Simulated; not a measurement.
**Charge state −1 of Ga_In in In2O3 (R-3c)**

How does the lattice of In2O3 (R-3c) respond to Ga_In at charge −1, and which states lie at the filling edge? The model is a cell of 80 host atoms with 1 In taken out and 1 Ga put in.

Main program and level: unnamed code; plane-wave PAW DFT, r2SCAN; relaxation and single points of a defect supercell at fixed charge in a uniform background.

In doubt: warnings of the run leave room for a lower electronic state, so energies may not be the lowest and differences between runs may mislead.

## Step 1: The starting structure

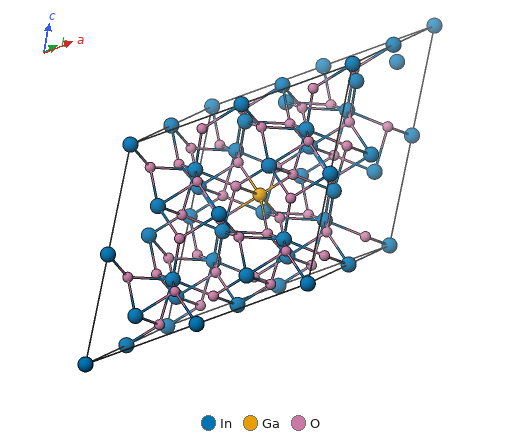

Start, viewed slightly off an axis; indium blue, gallium orange, oxygen pink. Bonds to atoms that aren't drawn are left out. Some periodic images of atoms are drawn too.

The cell holds 80 atoms: 31 In, 1 Ga and 48 O. Its edges and angles: a = 11.607 Å, b = 11.607 Å, c = 11.607 Å, α = 56.7°, β = 56.7°, γ = 56.7°. It derives from In2O3 (space group R-3c). Nearest the centre at fractional (0.429, 0.429, 0.429): Ga2 at 0.00 Å, O50 at 2.13 Å, O28 at 2.13 Å, O19 at 2.13 Å, O27 at 2.26 Å, O16 at 2.26 Å, O45 at 2.26 Å, In1 at 3.12 Å. The cell carries charge −1.

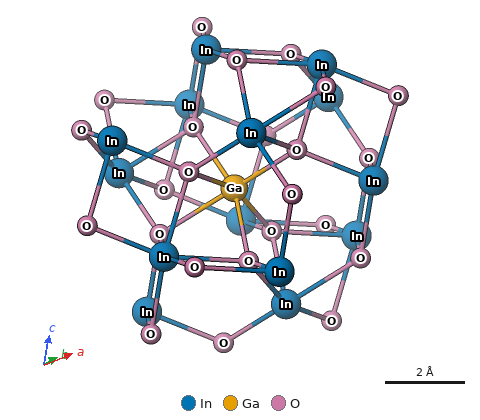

The atoms within 5 Å of the centre.

The host's dielectric constants go in as inputs: (5.22, 5.22, 4.98) for the electrons alone, (12.14, 12.14, 15.15) with the ions, computed on the host (DFPT, PBEsol, on the r2SCAN cell), and a cell off the functional's own equilibrium shifts the ionic part.

The cell's shortest repeat is 11.0 Å.

The run is spin-polarised, with the moment locked to 1 μB.

## Step 2: Geometry, r2SCAN

Random displacements of about 0.05 Å break the site symmetry at the start, so that the relaxation can reach a distorted minimum if there is one. Forces are taken at one point at (¼, ¼, ¼). The cell holds 1 electron more than the neutral one, with a uniform background that keeps it neutral on the whole. The electron count is odd, so at least one spin is unpaired; this run locks the moment at 1 μB.

Input file qm1_M1.relax/input.yaml:

```yaml
crystal:
  lattice:
    - [5.50869548, 3.18044685, 9.70899349]
    - [-5.50869548, 3.18044685, 9.70899349]
    - [0.0, -6.36089361, 9.70899352]
  atoms:
    - { symbol: In, position: [0.32146711, 0.32146711, 0.32146711] }
    - { symbol: Ga, position: [0.42853289, 0.42853289, 0.42853289] }
    - { symbol: In, position: [0.17853289, 0.17853289, 0.17853289] }
    - { symbol: In, position: [0.07146711, 0.07146711, 0.07146711] }
    - { symbol: O, position: [0.02329444, 0.375, 0.22670556] }
    - { symbol: O, position: [0.375, 0.22670556, 0.02329444] }
    - { symbol: O, position: [0.22670556, 0.02329444, 0.375] }
    - { symbol: O, position: [0.47670556, 0.125, 0.27329444] }
    - { symbol: O, position: [0.27329444, 0.47670556, 0.125] }
    - { symbol: O, position: [0.125, 0.27329444, 0.47670556] }
    - { symbol: In, position: [0.32146711, 0.32146711, 0.82146711] }
    - { symbol: In, position: [0.42853289, 0.42853289, 0.92853289] }
    - { symbol: In, position: [0.17853289, 0.17853289, 0.67853289] }
    - { symbol: In, position: [0.07146711, 0.07146711, 0.57146711] }
    - { symbol: O, position: [0.02329444, 0.375, 0.72670556] }
    - { symbol: O, position: [0.375, 0.22670556, 0.52329444] }
    - { symbol: O, position: [0.22670556, 0.02329444, 0.875] }
    - { symbol: O, position: [0.47670556, 0.125, 0.77329444] }
    - { symbol: O, position: [0.27329444, 0.47670556, 0.625] }
    - { symbol: O, position: [0.125, 0.27329444, 0.97670556] }
    - { symbol: In, position: [0.32146711, 0.82146711, 0.32146711] }
    - { symbol: In, position: [0.42853289, 0.92853289, 0.42853289] }
    - { symbol: In, position: [0.17853289, 0.67853289, 0.17853289] }
    - { symbol: In, position: [0.07146711, 0.57146711, 0.07146711] }
    - { symbol: O, position: [0.02329444, 0.875, 0.22670556] }
    - { symbol: O, position: [0.375, 0.72670556, 0.02329444] }
    - { symbol: O, position: [0.22670556, 0.52329444, 0.375] }
    - { symbol: O, position: [0.47670556, 0.625, 0.27329444] }
    - { symbol: O, position: [0.27329444, 0.97670556, 0.125] }
    - { symbol: O, position: [0.125, 0.77329444, 0.47670556] }
    - { symbol: In, position: [0.32146711, 0.82146711, 0.82146711] }
    - { symbol: In, position: [0.42853289, 0.92853289, 0.92853289] }
    - { symbol: In, position: [0.17853289, 0.67853289, 0.67853289] }
    - { symbol: In, position: [0.07146711, 0.57146711, 0.57146711] }
    - { symbol: O, position: [0.02329444, 0.875, 0.72670556] }
    - { symbol: O, position: [0.375, 0.72670556, 0.52329444] }
    - { symbol: O, position: [0.22670556, 0.52329444, 0.875] }
    - { symbol: O, position: [0.47670556, 0.625, 0.77329444] }
    - { symbol: O, position: [0.27329444, 0.97670556, 0.625] }
    - { symbol: O, position: [0.125, 0.77329444, 0.97670556] }
    - { symbol: In, position: [0.82146711, 0.32146711, 0.32146711] }
    - { symbol: In, position: [0.92853289, 0.42853289, 0.42853289] }
    - { symbol: In, position: [0.67853289, 0.17853289, 0.17853289] }
    - { symbol: In, position: [0.57146711, 0.07146711, 0.07146711] }
    - { symbol: O, position: [0.52329444, 0.375, 0.22670556] }
    - { symbol: O, position: [0.875, 0.22670556, 0.02329444] }
    - { symbol: O, position: [0.72670556, 0.02329444, 0.375] }
    - { symbol: O, position: [0.97670556, 0.125, 0.27329444] }
    - { symbol: O, position: [0.77329444, 0.47670556, 0.125] }
    - { symbol: O, position: [0.625, 0.27329444, 0.47670556] }
    - { symbol: In, position: [0.82146711, 0.32146711, 0.82146711] }
    - { symbol: In, position: [0.92853289, 0.42853289, 0.92853289] }
    - { symbol: In, position: [0.67853289, 0.17853289, 0.67853289] }
    - { symbol: In, position: [0.57146711, 0.07146711, 0.57146711] }
    - { symbol: O, position: [0.52329444, 0.375, 0.72670556] }
    - { symbol: O, position: [0.875, 0.22670556, 0.52329444] }
    - { symbol: O, position: [0.72670556, 0.02329444, 0.875] }
    - { symbol: O, position: [0.97670556, 0.125, 0.77329444] }
    - { symbol: O, position: [0.77329444, 0.47670556, 0.625] }
    - { symbol: O, position: [0.625, 0.27329444, 0.97670556] }
    - { symbol: In, position: [0.82146711, 0.82146711, 0.32146711] }
    - { symbol: In, position: [0.92853289, 0.92853289, 0.42853289] }
    - { symbol: In, position: [0.67853289, 0.67853289, 0.17853289] }
    - { symbol: In, position: [0.57146711, 0.57146711, 0.07146711] }
    - { symbol: O, position: [0.52329444, 0.875, 0.22670556] }
    - { symbol: O, position: [0.875, 0.72670556, 0.02329444] }
    - { symbol: O, position: [0.72670556, 0.52329444, 0.375] }
    - { symbol: O, position: [0.97670556, 0.625, 0.27329444] }
    - { symbol: O, position: [0.77329444, 0.97670556, 0.125] }
    - { symbol: O, position: [0.625, 0.77329444, 0.47670556] }
    - { symbol: In, position: [0.82146711, 0.82146711, 0.82146711] }
    - { symbol: In, position: [0.92853289, 0.92853289, 0.92853289] }
    - { symbol: In, position: [0.67853289, 0.67853289, 0.67853289] }
    - { symbol: In, position: [0.57146711, 0.57146711, 0.57146711] }
    - { symbol: O, position: [0.52329444, 0.875, 0.72670556] }
    - { symbol: O, position: [0.875, 0.72670556, 0.52329444] }
    - { symbol: O, position: [0.72670556, 0.52329444, 0.875] }
    - { symbol: O, position: [0.97670556, 0.625, 0.77329444] }
    - { symbol: O, position: [0.77329444, 0.97670556, 0.625] }
    - { symbol: O, position: [0.625, 0.77329444, 0.97670556] }
  host:
    repeats: [2, 2, 2]
    atoms:
      - { symbol: In, position: [0.64293421, 0.64293421, 0.64293421] }
      - { symbol: In, position: [0.85706579, 0.85706579, 0.85706579] }
      # ... 8 more atoms of the perfect host
total_charge: -1
basis:
  ecutwfc: 500
  xc_grid: 2
hamiltonian:
  xc: r2scan
  pseudopotentials: { kind: paw, paw: { folder: soft_1 } }
kpoints:
  mp_grid: { grid: [1, 1, 1], shift: [0.25, 0.25, 0.25] }
magnetization:
  spin_polarized: true
  initial_magnetization: 1
  spin_locking: { lock_magnetization: hard }
scf:
  occupations: { method: fixed }
  max_iter: 80
output:
  forces: true
  charged_corrections:
    epsilon: [5.22, 5.22, 4.98]
    static_epsilon: [12.14, 12.14, 15.15]
    defect_position: [0.428533, 0.428533, 0.428533]
relax:
  f_tol: 0.02
  max_steps: 80
  random_displacement: { amplitude: 0.05, seed: 2019 }
checkpoint:
  write: "../qm1_M1.relax.run"
  compress: false
  write_wavefunctions: true
  write_every: 100000
```

Command:

```console
dft run input.yaml --threads 8 --pin off --max-ram 15073MiB --backend cpu --events-out ev --progress --plain --runs-dir out
```

Numbers of over 12 decimals in the logs are rounded to 6 here.

What it wrote:

```text
[... repeated set-up lines and file paths are left out, and long positions are rounded to six places ...]
Warning: This run holds its total moment fixed (magnetization.spin_locking.lock_magnetization: hard) and mixes its density by anderson or broyden (scf.mixing.algorithm, typed or taken by auto). [...]
Engine: dft, aarch64-unknown-linux-gnu
Pseudopotentials: kind: paw
Pseudopotential: In, paw, valence charge 13, recommended cutoff 500 eV (meta_gga), soft_1/In.paw
Pseudopotential: Ga, paw, valence charge 13, recommended cutoff 500 eV (meta_gga), soft_1/Ga.paw
Pseudopotential: O, paw, valence charge 6, recommended cutoff 500 eV (meta_gga), soft_1/O.paw
Functional definition: r2SCAN
  parameter k0 = 0.174
  parameter k1 = 0.065
  parameter a1 = 4.9479
  exchange = r2scan_x(k0 = k0, k1 = k1, a1 = a1)
  correlation = r2scan_c
Crystal: 80 atoms, lattice volume = 1020.616 Å³
Basis set: ecut = 500 eV, 25859 PW (Γ), exchange–correlation on 180×180×180 points (8 copies of the dense FFT grid, shifted against one another)
Bands: 433, of which v1, the nominal top of the filled ones, is band 353 counted from 1 (352 counted from 0)
Symmetry: 1 space group operations
k-points: 1
Non-local potential: In, projectors of the file, l = 0: 2, l = 1: 2, l = 2: 2, l = 3: 1
Non-local potential: Ga, projectors of the file, l = 0: 2, l = 1: 2, l = 2: 3, l = 3: 1
Non-local potential: O, projectors of the file, l = 0: 2, l = 1: 2, l = 2: 1
PAW form: soft (Blöchl's): semilocal exchange-correlation on the pseudo side does not see the compensation charge
PAW frozen core: In, regenerated for the run's functional (the file was generated under x = pbe(κ = 0.804, μ = 0.219515), c = pbe(β = 0.066725))
PAW frozen core: Ga, regenerated for the run's functional (the file was generated under x = pbe(κ = 0.804, μ = 0.219515), c = pbe(β = 0.066725))
PAW frozen core: O, regenerated for the run's functional (the file was generated under x = pbe(κ = 0.804, μ = 0.219515), c = pbe(β = 0.066725))
PAW one-centre angular grid: In, 590 points (default); XC on 160 Gauss nodes
PAW one-centre angular grid: Ga, 590 points (default); XC on 160 Gauss nodes
PAW one-centre angular grid: O, 302 points (default); XC on 160 Gauss nodes
Initial density: superposition of atomic densities (chi_scale 0.1, normalization cell, long waves kept (reshape's long-wave potential 0.09 eV rms))
Starting moments: Σ|m| = 1 μB on 80 of 80 sites
Initial wavefunctions: pseudopotential atomic-orbital guess
Functional: x = r2scan, c = r2scan; τ floored in thin density (d = 2e-4 eV/Å³)
SCF iter   1: F=—  HF=-205062.972304 eV  |F-HF|=—  |Δ(HF+E_count)|=         —  Δρ=3.67e-2 (↑3.54e-2 ↓3.67e-2)  dr2=3.76e1  dr2_τ=9.18e-1  dr2_m=4.46e-3  M=1.000 μB ∫|m|=1.019 μB  β_m=1.20  ethr=3.10e-3  ⟨swp⟩=5.0  Hψ=2514  notcnv=0  defer=152
preconditioner: auto → Resta (q_TF=auto, 2.565 Å⁻¹)  ε∞=4.0  [insulator: Δε(μ)=1.830 eV  Ē_g=17.825 eV  n_scr=294 (ndim 8)  ℏωp=30.9 eV  f_vac=0.000  ε∞_Penn≈4.0]
spin=Collinear: Resta preconditioning applied to the charge; magnetization (m = ρ↑ − ρ↓) channel mixes plain (no charge-response kernel on spin).
SCF iter   2: F=—  HF=-205060.867942 eV  |F-HF|=—  |Δ(HF+E_count)|=    2.10e0  Δρ=2.55e-2 (↑2.55e-2 ↓2.54e-2)  dr2=1.81e1  dr2_τ=1.13e-1  dr2_m=4.97e-5  M=1.000 μB ∫|m|=1.066 μB  β_m=1.20  ethr=3.10e-3  ⟨swp⟩=2.0  Hψ=952  notcnv=0  defer=151  κ⁻¹=1.0e0(r=1)
SCF iter   3: F=—  HF=-205059.244463 eV  |F-HF|=—  |Δ(HF+E_count)|=    1.62e0  Δρ=9.19e-3 (↑9.07e-3 ↓9.19e-3)  dr2=2.04e0  dr2_τ=2.95e-2  dr2_m=2.31e-4  M=1.000 μB ∫|m|=1.091 μB  β_m=1.20  ethr=2.56e-3  ⟨swp⟩=3.5  Hψ=1438  notcnv=0  defer=151  κ⁻¹=8.4e-2(r=2)
SCF iter   4: F=—  HF=-205059.068012 eV  |F-HF|=—  |Δ(HF+E_count)|=   1.76e-1  Δρ=4.17e-3 (↑4.17e-3 ↓4.16e-3)  dr2=3.64e-1  dr2_τ=8.58e-3  dr2_m=4.62e-5  M=1.000 μB ∫|m|=1.092 μB  β_m=1.20  ethr=2.89e-4  ⟨swp⟩=3.5  Hψ=1419  notcnv=0  defer=157  κ⁻¹=7.6e-3(r=3)
SCF iter   5: F=—  HF=-205059.160453 eV  |F-HF|=—  |Δ(HF+E_count)|=   9.24e-2  Δρ=1.23e-3 (↑1.23e-3 ↓1.13e-3)  dr2=4.61e-2  dr2_τ=5.38e-4  dr2_m=7.61e-5  M=1.000 μB ∫|m|=1.088 μB  β_m=1.20  ethr=5.17e-5  ⟨swp⟩=2.0  Hψ=1335  notcnv=0  defer=157  κ⁻¹=4.3e-4(r=4)
SCF iter   6: F=—  HF=-205059.181957 eV  |F-HF|=—  |Δ(HF+E_count)|=   2.15e-2  Δρ=6.92e-4 (↑5.72e-4 ↓6.92e-4)  dr2=8.99e-3  dr2_τ=1.26e-4  dr2_m=9.35e-5  M=1.000 μB ∫|m|=1.092 μB  β_m=1.20  ethr=6.54e-6  ⟨swp⟩=2.0  Hψ=1335  notcnv=0  defer=157  κ⁻¹=1.8e-4(r=5)
SCF iter   7: F=—  HF=-205059.184309 eV  |F-HF|=—  |Δ(HF+E_count)|=   2.35e-3  Δρ=2.81e-4 (↑2.81e-4 ↓2.65e-4)  dr2=2.18e-3  dr2_τ=2.94e-5  dr2_m=1.79e-5  M=1.000 μB ∫|m|=1.089 μB  β_m=1.20  ethr=1.28e-6  ⟨swp⟩=2.5  Hψ=1015  notcnv=0  defer=157  κ⁻¹=6.7e-5(r=6)
SCF iter   8: F=—  HF=-205059.183978 eV  |F-HF|=—  |Δ(HF+E_count)|=   3.31e-4  Δρ=9.98e-5 (↑9.98e-5 ↓8.77e-5)  dr2=3.38e-4  dr2_τ=5.11e-6  dr2_m=2.64e-6  M=1.000 μB ∫|m|=1.089 μB  β_m=1.20  ethr=3.09e-7  ⟨swp⟩=2.0  Hψ=1239  notcnv=0  defer=157  κ⁻¹=1.1e-5(r=7)
SCF iter   9: F=—  HF=-205059.184188 eV  |F-HF|=—  |Δ(HF+E_count)|=   2.10e-4  Δρ=4.86e-5 (↑4.60e-5 ↓4.86e-5)  dr2=5.38e-5  dr2_τ=1.27e-6  dr2_m=8.65e-8  M=1.000 μB ∫|m|=1.089 μB  β_m=1.20  ethr=4.80e-8  ⟨swp⟩=2.0  Hψ=1351  notcnv=0  defer=157  κ⁻¹=1.6e-6(r=8)
[...]
relax step   4: F+E_penalty+E_count = -205060.97774747 eV  Δ(F+E_penalty+E_count) = -9.186e-3 eV  max|allowed force component| = 4.544e-2 eV/Å  Δτ_max = 0.0160 Å  (8 SCF iters, dr2 threshold 1.44e-6 eV, accepted)
[...]
relax step   5: F+E_penalty+E_count = -205060.97906374 eV  Δ(F+E_penalty+E_count) = -1.316e-3 eV  max|allowed force component| = 4.473e-3 eV/Å  Δτ_max = 0.0040 Å  (8 SCF iters, accepted)
NSCF: frozen V_eff on 1 k-points
the band table was solved once a step of the walk had ended and its energy, with any forces and stress, was formed, with the checks that follow a solve (3359 applications of the Hamiltonian). They found nothing against the state; [...]
iter 1 solved again at ethr=5.84e-12 eV; its pass at ethr=3.10e-3 eV (dr2=4.11e-8 eV) is discarded
SCF iter   1: F=—  HF=-205060.979064 eV  |F-HF|=—  |Δ(HF+E_count)|=         —  Δρ=1.17e-6 (↑1.16e-6 ↓1.17e-6)  dr2=4.10e-8  dr2_τ=4.03e-10  dr2_m=5.71e-10  M=1.000 μB ∫|m|=1.085 μB  β_m=1.20  ethr=5.84e-12  ⟨swp⟩=1.0  Hψ=2402  notcnv=0
SCF iter   2: F=-205060.979064 eV  HF=-205060.979064 eV  |F-HF|=1.72e-8  |Δ(HF+E_count)|=   1.76e-8  Δρ=8.54e-7 (↑8.48e-7 ↓8.54e-7)  dr2=2.46e-8  dr2_τ=2.25e-10  dr2_m=2.79e-11  M=1.000 μB ∫|m|=1.085 μB  ethr=5.81e-12  ⟨swp⟩=2.0  Hψ=1579  notcnv=0
SCF 6 converged in 2 iterations: F = -205060.979064 eV  dr2 = 2.46e-8
NSCF: frozen V_eff on 1 k-points
the band table was solved once a step of the walk had ended and its energy, with any forces and stress, was formed, with the checks that follow a solve (2385 applications of the Hamiltonian). They found nothing against the state; [...]
SCF converged after 2 iterations
Stability not checked: this state was not tested for a lower state beside it, because the mixer in use, unlike msr1, does not test its closes by its own steps (another_mixer; see scf.mixing.algorithm and scf.lower_state_search)
Magnetization: 1.0000 μB (353.0000 up, 352.0000 down)
Absolute magnetization: 1.0514 μB (∫|ρ↑−ρ↓|, with the PAW one-centre terms)
Spin contamination: 0.0001 ħ² per cell (⟨S²⟩ above its minimum at these occupations)
Per-site moments (μB) at R_I (Å): [(0.00394324, 0.881664), (0.00506845, 0.816389), (0.00422557, 0.879949), [... 77 left out ...]
Free energy (F): -205060.979064 eV
Harris-Foulkes:  -205060.979064 eV  (|F-HF|=1.72e-8)
Internal energy: -205060.979064 eV  (E = F + TS)
E sigma→0 (E₀):  -205060.979064 eV
Fermi energy:    10.561339 (↑ 10.561339, ↓ 8.361939) eV
--- Per-component energies (eV) ---
  E_band       = -293.167056
  E_kinetic    = 15103.038567
  E_local      = -45674.517178  (includes V_loc(G=0)·N_el)
  E_nonlocal   = 12646.021575
  E_hartree    = 18335.668742
  E_xc         = -7500.221383
  E_vxc        = -7827.208685  (∫ρ·V_xc dr)
  E_paw        = -141387.866468  (= ΣΔE_a)
  E_vpaw       = -11715.668543  (= ΣTr[D̂ρ^β])
  E_aug_tail   = 0.009742  (compensation charges beyond the density's cutoff)
  E_vtau       = 503.818145  (kinetic-family band-sum trace: ∫τ·v_τ [+ j·A + Jᵃ·Aᵃ] dr)
  E_ewald      = -56610.858457
  E_core_change = 27.745798  (= ΣΔE_core)
  E_smearing   = -0.000000  (= −TS)
  E_closure    = 0.000000  (closes the sum)
  E_deformation_potential = -17.570207  (in the stress; not in F)
  Σ components = -205060.979064   (vs F -205060.979064, Δ=0.00e0)
--- Forces (eV/Å), atoms counted from 1 ---
  atom   1  In     0.00046945    -0.00032105    -0.00201052
  atom   2  Ga    -0.00044361    -0.00011775     0.00056186
  [... 13 atoms left out ...]
  atom  16  O      0.00157536    -0.00400941     0.00024682
  [... 2 atoms left out ...]
  atom  19  O     -0.00106512    -0.00164205     0.00261983
  [... 7 atoms left out ...]
  atom  27  O     -0.00422626     0.00102992     0.00061984
  atom  28  O     -0.00129932     0.00222425     0.00286259
  [... 5 atoms left out ...]
  atom  34  In     0.00344232     0.00009774    -0.00193239
  [... 10 atoms left out ...]
  atom  45  O      0.00260210     0.00392934     0.00066278
  [... 4 atoms left out ...]
  atom  50  O      0.00298106     0.00026459     0.00378493
  [... 13 atoms left out ...]
  atom  64  In    -0.00100132    -0.00371203    -0.00236693
  [... 16 atoms left out ...]
  max |Σ_I F_I| component: 2.25e-4 eV/Å
--- Charged-cell corrections in eV (Makov–Payne, q = -1.000 e, ε = [12.140, 12.140, 15.150]) ---
  F (periodic)     = -205060.979064  (uncorrected; the corrections below are reported, never added to it)
  E_corr1          = +0.158000  (monopole, q²α_M/2ε̄L, of the cell on which ε is isotropic)
  F Makov-Payne    = -205060.821064  (F + E_corr1; no measured alignment; for a localised charge, not one spread in a band: unchecked)
  no potential alignment in this run, which stands beside a crystal: run the host's input off dft write-host-input, and read the two finished runs by dft place-levels (neither reads a slab, a wire or a sheet, whose cell leaves a vacuum)
--- Band table (eV) ---
  k-point 0 ↑: bands = ["-10.0680", "-9.7909", "-9.6974", "-9.6843", [... 425 left out ...] "19.6743", "19.7429", "19.7465", "19.7993"]
  k-point 0 ↓: bands = ["-10.0528", "-9.7757", "-9.6827", "-9.6697", [... 425 left out ...] "19.7079", "19.7744", "19.7779", "19.8324"]
--- Relaxed structure (5 steps of the walk, 5 accepted, 0 SCFs on fresh bases) ---
  F+E_penalty+E_count = -205060.97906374 eV   max|allowed force component| = 4.473e-3 eV/Å
  atoms:
    - { symbol: In, position: [0.322139, 0.322631, 0.322513] }
    - { symbol: Ga, position: [0.426907, 0.427393, 0.427289] }
    [... 13 atoms left out ...]
    - { symbol: O, position: [0.371920, 0.236620, 0.522896] }
    [... 2 atoms left out ...]
    - { symbol: O, position: [0.286689, 0.474084, 0.609344] }
    [... 7 atoms left out ...]
    - { symbol: O, position: [0.236139, 0.523003, 0.372295] }
    - { symbol: O, position: [0.473598, 0.609445, 0.287064] }
    [... 5 atoms left out ...]
    - { symbol: In, position: [0.076967, 0.569823, 0.568056] }
    [... 10 atoms left out ...]
    - { symbol: O, position: [0.522517, 0.372398, 0.236512] }
    [... 4 atoms left out ...]
    - { symbol: O, position: [0.608952, 0.287174, 0.473976] }
    [... 13 atoms left out ...]
    - { symbol: In, position: [0.569339, 0.568163, 0.077336] }
    [... 16 atoms left out ...]
```

Run time: 5.5 min. Hardware: 8 threads of Arm Neoverse V1, shared host; peak memory 6.8 GiB.

(Part 1 of 2 ends here.)

[Logs are printed without paths, hosts, clocks, repeated set-up lines and the standing remarks that a program may print on its own settings, such as how far it seeks lower states.]

[Hosts, paths, dates, database ids (printed as entryN), source tags and the programs' standing remarks are cut or masked in the printed files.]

[A defect's name tells the site on which it was built; relaxed atoms can leave that site.]

[For some hosts the program warned that the k-mesh of the response run may be too coarse for force constants and the static dielectric constant; such warnings are not shown here.]
